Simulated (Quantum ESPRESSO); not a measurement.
# CuCl (Nantokite): zone-centre phonons, part 2 of 2

Aim: the zone-centre modes of CuCl (Nantokite).

Quantum ESPRESSO 7.5; DFT LDA, scalar-relativistic, plane waves, PseudoDojo norm-conserving pseudopotentials.

So far. Step 2 (A first look): A gap of 0.39 eV opens on this mesh, so the crystal is taken as an insulator; the start stands at -6.3 GPa. Step 4 (Ground state): The cell stands at -0.014 GPa, close enough for phonons. The relaxed cell has a = 5.207 Å (conventional setting).

The database entry behind the starting cell differs from later determinations by our own check (0.1 to 0.3 % short, probably kX units), so it need not match the best structure at ambient conditions.

In doubt: a PseudoDojo file used here is known to give poor structures and forces, which bears on pressures, cells, forces and phonons.

**5. Zone-centre response**

At q = 0 one unit cell holds all displacements; symmetry groups them into irreducible representations that are solved one by one. The response to a field gives ε∞ and the Born charges, which polar modes need.

Input file ph.in:

```
phonons
&INPUTPH
  prefix = 'x'
  outdir = './tmp'
  fildyn = 'g.dyn'
  tr2_ph = 1.0d-18
  epsil  = .true.
/
0.000000000000 0.000000000000 0.000000000000
```

Launch:

```bash
> OMP_NUM_THREADS=1 mpirun -n 4 ph.x -nk 4 -in ph.in > ph.out
```

Output:

```text
[banners, grids, parts of the stress and lines that vanish by symmetry left out]
[banner, memory and clock lines left out]
Program PHONON v.7.5

     ./tmp/x.save/

     IMPORTANT: XC functional enforced from input :
     Exchange-correlation= PW
                           (   1   4   0   0   0   0   0)
     Any further DFT definition will be discarded
     Please, verify this is what you really want

     G-vector sticks info

     Reading collected, re-writing distributed wavefunctions in ./tmp/

     Number and degeneracy of irreps per q-point
       N         xq(1)         xq(2)         xq(3)   N irreps
       1   0.000000000   0.000000000   0.000000000       2
        3   3

     Calculation of q =    0.0000000   0.0000000   0.0000000

     phonons

     bravais-lattice index     =            0
     lattice parameter (alat)  =       6.9582  a.u.
     unit-cell volume          =     238.2225 (a.u.)^3
     number of atoms/cell      =            2
     number of atomic types    =            2
     kinetic-energy cut-off    =      92.0000  Ry
     charge density cut-off    =     368.0000  Ry
     convergence threshold     =      1.0E-18
     beta                      =       0.7000
     number of iterations used =            4
     Exchange-correlation= PW
                           (   1   4   0   0   0   0   0)

     celldm(1)=    6.95824  celldm(2)=    0.00000  celldm(3)=    0.00000
     celldm(4)=    0.00000  celldm(5)=    0.00000  celldm(6)=    0.00000

     crystal axes: (cart. coord. in units of alat)
               a(1) = (  0.0000  0.7071  0.7071 )
               a(2) = (  0.7071  0.0000  0.7071 )
               a(3) = (  0.7071  0.7071  0.0000 )

     reciprocal axes: (cart. coord. in units 2 pi/alat)
               b(1) = ( -0.7071  0.7071  0.7071 )
               b(2) = (  0.7071 -0.7071  0.7071 )
               b(3) = (  0.7071  0.7071 -0.7071 )

     Atoms inside the unit cell:

     Cartesian axes

     site n.  atom      mass           positions (alat units)
        1  Cu     63.5460   tau(    1) = (    0.00000    0.00000    0.00000  )
        2  Cl     35.4500   tau(    2) = (    0.35355    0.35355    0.35355  )

     Computing dynamical matrix for
                    q = (   0.0000000   0.0000000   0.0000000 )

     25 Sym.Ops. (with q -> -q+G )

     G cutoff =  451.3221  (  28475 G-vectors)     FFT grid: ( 45, 45, 45)
     number of k points=    47
                       cart. coord. in units 2pi/alat
        k(    1) = (   0.0000000   0.0000000   0.0000000), wk =   0.0020000
        k(    2) = (   0.0707107   0.0707107  -0.0707107), wk =   0.0160000
        k(    3) = (   0.1414214   0.1414214  -0.1414214), wk =   0.0160000
        [... further k-points left out ...]

     PseudoPot. # 1 for Cu read from file:
     ./pseudo/Cu.upf
     Pseudo is Norm-conserving + core correction, Zval = 19.0
     Using radial grid of 1456 points,  6 beta functions with:
                l(1) =   0
                l(2) =   0
                l(3) =   1
                l(4) =   1
                l(5) =   2
                l(6) =   2

     PseudoPot. # 2 for Cl read from file:
     ./pseudo/Cl.upf
     Pseudo is Norm-conserving + core correction, Zval =  7.0
     Using radial grid of 1016 points,  6 beta functions with:
                l(1) =   0
                l(2) =   0
                l(3) =   1
                l(4) =   1
                l(5) =   2
                l(6) =   2

     Mode symmetry, T_d (-43m)  point group:

     Electric field:
     Dielectric constant
     Born effective charges as d Force / d E

     Atomic displacements:
     There are    2 irreducible representations

     Representation     1      3 modes -  To be done

     Representation     2      3 modes -  To be done

     Alpha used in Ewald sum =   2.8000

     Electric Fields Calculation

      iter #   1   av.it.:  10.9
      thresh= 1.000E-02 alpha_mix =  0.700 |ddv_scf|^2 =  9.340E-08

      iter #   2   av.it.:  20.0
      thresh= 3.056E-05 alpha_mix =  0.700 |ddv_scf|^2 =  8.420E-09

      iter #   3   av.it.:  19.3
      thresh= 9.176E-06 alpha_mix =  0.700 |ddv_scf|^2 =  1.317E-10

      iter #   4   av.it.:  19.6
      thresh= 1.148E-06 alpha_mix =  0.700 |ddv_scf|^2 =  3.917E-12

      iter #   5   av.it.:  19.8
      thresh= 1.979E-07 alpha_mix =  0.700 |ddv_scf|^2 =  9.950E-14

      iter #   6   av.it.:  19.4
      thresh= 3.154E-08 alpha_mix =  0.700 |ddv_scf|^2 =  1.595E-15

      iter #   7   av.it.:  19.5
      thresh= 3.994E-09 alpha_mix =  0.700 |ddv_scf|^2 =  5.848E-18

      iter #   8   av.it.:  20.7
      thresh= 2.418E-10 alpha_mix =  0.700 |ddv_scf|^2 =  9.830E-20

     End of electric fields calculation

          Dielectric constant in cartesian axis

          (       6.089464096      -0.000000000       0.000000000 )
          (       0.000000000       6.089464096      -0.000000000 )
          (      -0.000000000       0.000000000       6.089464096 )

          Effective charges (d Force / dE) in cartesian axis without acoustic sum rule applied (asr)

           atom    1  Cu    Mean Z*:        1.04104
      Ex  (        1.04104        0.00000        0.00000 )
      Ey  (        0.00000        1.04104        0.00000 )
      Ez  (        0.00000        0.00000        1.04104 )
           atom    2  Cl    Mean Z*:       -1.04475
      Ex  (       -1.04475        0.00000        0.00000 )
      Ey  (        0.00000       -1.04475       -0.00000 )
      Ez  (       -0.00000       -0.00000       -1.04475 )

          Effective charges Sum: Mean:       -0.00371
             -0.00371        0.00000        0.00000
              0.00000       -0.00371        0.00000
              0.00000        0.00000       -0.00371

          Effective charges (d Force / dE) in cartesian axis with asr applied:
           atom    1  Cu    Mean Z*:        1.04289
      E*x (        1.04289        0.00000        0.00000 )
      E*y (        0.00000        1.04289        0.00000 )
      E*z (        0.00000        0.00000        1.04289 )
           atom    2  Cl    Mean Z*:       -1.04289
      E*x (       -1.04289       -0.00000       -0.00000 )
      E*y (       -0.00000       -1.04289       -0.00000 )
      E*z (       -0.00000       -0.00000       -1.04289 )

     Representation #   1 modes #   1   2   3

     Self-consistent Calculation

      iter #   1   av.it.:  10.4
      thresh= 1.000E-02 alpha_mix =  0.700 |ddv_scf|^2 =  2.283E-07

      iter #   2   av.it.:  20.1
      thresh= 4.778E-05 alpha_mix =  0.700 |ddv_scf|^2 =  2.700E-08

      iter #   3   av.it.:  19.8
      thresh= 1.643E-05 alpha_mix =  0.700 |ddv_scf|^2 =  2.914E-10

      iter #   4   av.it.:  19.5
      thresh= 1.707E-06 alpha_mix =  0.700 |ddv_scf|^2 =  1.204E-12

      iter #   5   av.it.:  20.3
      thresh= 1.097E-07 alpha_mix =  0.700 |ddv_scf|^2 =  6.975E-15

      iter #   6   av.it.:  20.3
      thresh= 8.351E-09 alpha_mix =  0.700 |ddv_scf|^2 =  4.489E-17

[...]
End of self-consistent calculation

     Convergence has been achieved

     Representation #   2 modes #   4   5   6

     Self-consistent Calculation

[...]
iter #   3   av.it.:  20.4
      thresh= 8.069E-05 alpha_mix =  0.700 |ddv_scf|^2 =  3.276E-09

      iter #   4   av.it.:  20.6
      thresh= 5.723E-06 alpha_mix =  0.700 |ddv_scf|^2 =  2.575E-10

      iter #   5   av.it.:  20.6
      thresh= 1.605E-06 alpha_mix =  0.700 |ddv_scf|^2 =  1.522E-12

      iter #   6   av.it.:  21.2
      thresh= 1.234E-07 alpha_mix =  0.700 |ddv_scf|^2 =  4.889E-15

      iter #   7   av.it.:  20.9
      thresh= 6.992E-09 alpha_mix =  0.700 |ddv_scf|^2 =  1.133E-16

      iter #   8   av.it.:  20.6
      thresh= 1.064E-09 alpha_mix =  0.700 |ddv_scf|^2 =  1.901E-18

      iter #   9   av.it.:  20.6
      thresh= 1.379E-10 alpha_mix =  0.700 |ddv_scf|^2 =  1.482E-20

     End of self-consistent calculation

     Convergence has been achieved

     Number of q in the star =    1
     List of q in the star:
          1   0.000000000   0.000000000   0.000000000

          Dielectric constant in cartesian axis

          (       6.089464096      -0.000000000       0.000000000 )
          (       0.000000000       6.089464096      -0.000000000 )
          (      -0.000000000       0.000000000       6.089464096 )

          Effective charges (d Force / dE) in cartesian axis without acoustic sum rule applied (asr)

           atom    1  Cu    Mean Z*:        1.04104
      Ex  (        1.04104        0.00000        0.00000 )
      Ey  (        0.00000        1.04104        0.00000 )
      Ez  (        0.00000        0.00000        1.04104 )
           atom    2  Cl    Mean Z*:       -1.04475
      Ex  (       -1.04475        0.00000        0.00000 )
      Ey  (        0.00000       -1.04475       -0.00000 )
      Ez  (       -0.00000       -0.00000       -1.04475 )

          Effective charges Sum: Mean:       -0.00371
             -0.00371        0.00000        0.00000
              0.00000       -0.00371        0.00000
              0.00000        0.00000       -0.00371

          Effective charges (d Force / dE) in cartesian axis with asr applied:
           atom    1  Cu    Mean Z*:        1.04289
      E*x (        1.04289        0.00000        0.00000 )
      E*y (        0.00000        1.04289        0.00000 )
      E*z (        0.00000        0.00000        1.04289 )
           atom    2  Cl    Mean Z*:       -1.04289
      E*x (       -1.04289       -0.00000       -0.00000 )
      E*y (       -0.00000       -1.04289       -0.00000 )
      E*z (       -0.00000       -0.00000       -1.04289 )

     Diagonalizing the dynamical matrix

     q = (    0.000000000   0.000000000   0.000000000 )

 **************************************************************************
     freq (    1) =       0.058052 [THz] =       1.936421 [cm-1]
     freq (    2) =       0.058052 [THz] =       1.936421 [cm-1]
     freq (    3) =       0.058052 [THz] =       1.936421 [cm-1]
     freq (    4) =       5.736835 [THz] =     191.360209 [cm-1]
     freq (    5) =       5.736835 [THz] =     191.360209 [cm-1]
     freq (    6) =       5.736835 [THz] =     191.360209 [cm-1]
 **************************************************************************

     Mode symmetry, T_d (-43m)  point group:

     freq (   1-   3) =          1.9  [cm-1]   --> T_2  G_15 P_4   I+R
     freq (   4-   6) =        191.4  [cm-1]   --> T_2  G_15 P_4   I+R
```

Wall time 4.3 min (4 MPI ranks of Intel Xeon 6975P-C (Granite Rapids), shared host).

Numbers from this step:

```
miss of the charge sum rule                                       : 0.003710 e
largest acoustic frequency at the zone centre before the sum rule : 1.94 cm⁻¹
highest optical zone-centre mode (no LO-TO term)                  : 191.4 cm⁻¹
lowest optical zone-centre mode                                   : 191.4 cm⁻¹
mean high-frequency dielectric constant                           : 6.090
largest Born charge in size (third of the trace)                  : 1.045 e
```

Born charge (rows field, columns displacement), before the sum rule (e), principal values of the symmetric part by kind of site:

```csv
atom,atoms with these values,low,middle,high,mean
Cu1,1,1.04,1.04,1.04,1.04
Cl2,1,-1.04,-1.04,-1.04,-1.04
```

In full for Cl2:

```
-1.04  0.00  0.00
 0.00 -1.04  0.00
 0.00  0.00 -1.04
```

High-frequency dielectric tensor:

```
6.09 0.00 0.00
0.00 6.09 0.00
0.00 0.00 6.09
```

The acoustic modes at Γ come out as far as 1.9 cm⁻¹ from zero, where they should vanish, a small numerical error; the Born charges miss their sum rule by 0.0037 e, which is good.

**6. Zone-centre analysis**

A rigid shift of the crystal must cost nothing, but grids and finite bases break this; the acoustic sum rule is imposed before the matrix is diagonalised again. With Born charges the intensities follow, and the static dielectric tensor.

Input file dynmat.in:

```
&INPUT
  fildyn = 'g.dyn'
  asr    = 'simple'
  fileig = 'dynmat.eig'
  lperm  = .true.
/
```

Launch:

```bash
> dynmat.x -in dynmat.in > dynmat.out
```

Output:

```text
[banner, memory and clock lines left out]
Program DYNMAT v.7.5

     Reading Dynamical Matrix from file g.dyn
     ...Force constants read
     ...epsilon and Z* read
     A direction for q was not specified:TO-LO splitting will be absent

     Polarizability (A^3 units)
     multiply by 0.370853 for Clausius-Mossotti correction
        14.297114    0.000000   -0.000000
        -0.000000   14.297114    0.000000
         0.000000   -0.000000   14.297114

     IR activities are in (D/A)^2/amu units

# mode   [cm-1]    [THz]      IR
    1     -0.00   -0.0000    0.0000
    2      0.00    0.0000    0.0000
    3      0.00    0.0000    0.0000
    4    191.36    5.7367    1.1027
    5    191.36    5.7367    1.1027
    6    191.36    5.7367    1.1027

Electronic dielectric permittivity tensor (relative, adimensional)
         6.089464    0.000000   -0.000000
        -0.000000    6.089464    0.000000
         0.000000   -0.000000    6.089464

 ... with zone-center polar mode contributions
         7.908897    0.000000    0.000000
         0.000000    7.908897    0.000000
         0.000000    0.000000    7.908897
```

The job ended after 0.68 s (1 thread).

This step gave:

* mean static dielectric constant: 7.909

Unit eigenvectors of the mass-weighted matrix after the sum rule; no LO-TO term. The modes at Γ (shares of kinetic energy by element, %):

```
mode  frequency (cm⁻¹)  symmetry  Cu %  Cl %
   1               0.0  acoustic    64    36
   2               0.0  acoustic    64    36
   3               0.0  acoustic    64    36
   4             191.4        T2    36    64
   5             191.4        T2    36    64
   6             191.4        T2    36    64
```

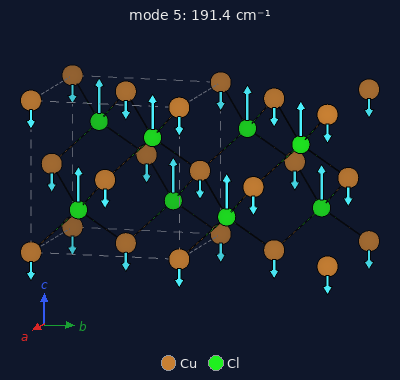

Displacement patterns of mode 5 at Γ; arrows are exaggerated. Bonds to atoms that aren't drawn are left out. 1×2×1 conventional cells are drawn. Some periodic images of atoms are drawn too.

Degenerate modes summed, no LO-TO term. Lines of the infrared spectrum (strongest = 100):

```csv
position (cm⁻¹),lines merged,label,"IR intensity, relative"
191,3,T2,100
```

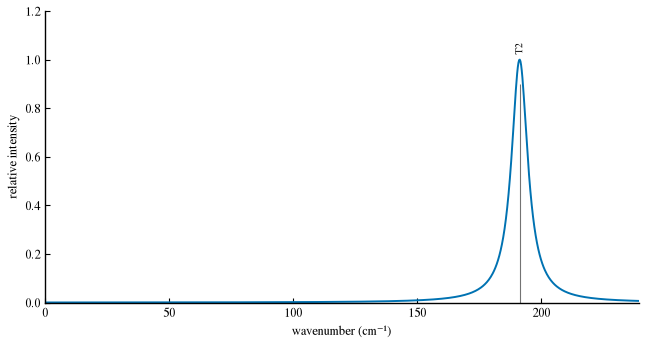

The infrared spectrum, broadened with Lorentzians of width 8 cm⁻¹; bars mark the lines.

Static dielectric tensor (ions relaxed, fixed cell):

```
7.91 0.00 0.00
0.00 7.91 0.00
0.00 0.00 7.91
```

The rule moves no optical mode by more than 0.1 cm⁻¹.

**7. Modes along a direction of q (1 0 0)**

A longitudinal polar mode sets up a macroscopic field that stiffens it; the term hangs on the direction from which q goes to zero.

Input file dynmat.in:

```
&INPUT
  fildyn = 'g.dyn'
  asr    = 'simple'
  fileig = 'dynmat.eig'
  q(1)   = 1.0
  q(2)   = 0.0
  q(3)   = 0.0
/
```

Launch:

```bash
> dynmat.x -in dynmat.in > dynmat.out
```

Output:

```text
[banner, memory and clock lines left out]
Program DYNMAT v.7.5

     Reading Dynamical Matrix from file g.dyn
     ...Force constants read
     ...epsilon and Z* read

     Polarizability (A^3 units)
     multiply by 0.370853 for Clausius-Mossotti correction
        14.297114    0.000000   -0.000000
        -0.000000   14.297114    0.000000
         0.000000   -0.000000   14.297114

     IR activities are in (D/A)^2/amu units

# mode   [cm-1]    [THz]      IR
    1     -0.00   -0.0000    0.0000
    2      0.00    0.0000    0.0000
    3      0.00    0.0000    0.0000
    4    191.36    5.7367    1.1027
    5    191.36    5.7367    1.1027
    6    218.08    6.5378    1.1027
```

It took 0.67 s on 1 thread.

Read from the output:

```yaml
highest_mode_moved_by_the_lo_to_term: 218.1 cm⁻¹
```

Zone-centre frequencies as printed; negative means imaginary. Modes:

```csv
mode,frequency (cm⁻¹)
1,0
2,0
3,0
4,191.4
5,191.4
6,218.1
```

The field moves one mode, from 191 to 218 cm⁻¹; the others stay.

**8. What came out**

```yaml
space_group_after_relaxation: F-43m
volume_per_atom: 17.7 Å³
gap_on_the_k_mesh: 0.620 eV
highest_optical_zone_centre_mode_no_lo_to_term: 191.4 cm⁻¹
highest_mode_moved_by_the_lo_to_term_probably_not_converged_in_the_k_mesh: 218.1 cm⁻¹
mean_high_frequency_dielectric_constant_probably_not_converged_in_the_k_mesh: 6.09
largest_born_charge_in_size_third_of_the_trace_probably_not_converged_in_the_k_mesh: 1.04 e
mean_static_dielectric_constant_probably_not_converged_in_the_k_mesh: 7.91
imaginary_optical_modes_at_the_zone_centre_no_q_mesh_in_this_session: none
```

What this shows: At the LDA level the optical modes of CuCl (Nantokite) at the zone centre (no LO-TO term) lie at 191 cm⁻¹. Along the directions run, the highest mode that the macroscopic field moves lies at 218 cm⁻¹. Lattice motion raises the mean dielectric constant from 6.090 to 7.909. ε∞, the Born charges and what follows from them are probably not converged in the k mesh. The Lyddane-Sachs-Teller relation holds: (ωLO/ωTO)² is 1.30 and ε₀/ε∞ is 1.30. Left out of this account: PBE with PseudoDojo NC, since it is gradient-corrected and no frozen-mode check or second program bears its response out; PBEsol with PseudoDojo NC, since it is gradient-corrected and no frozen-mode check or second program bears its response out. What is said of the levels holds for those shown. These are harmonic frequencies at zero temperature: anharmonic shifts and linewidths and thermal expansion are left out. PseudoDojo's copper file is known to give flawed pressures and energies in pw.x.

[Host names and launcher messages were left out of these logs when they were recorded.]

[Logs are printed without paths, hosts, clocks, repeated set-up lines and the standing remarks that a program may print on its own settings, such as how far it seeks lower states.]

[Hosts, paths, dates, database ids (printed as entryN), source tags and the programs' standing remarks are cut or masked in the printed files.]
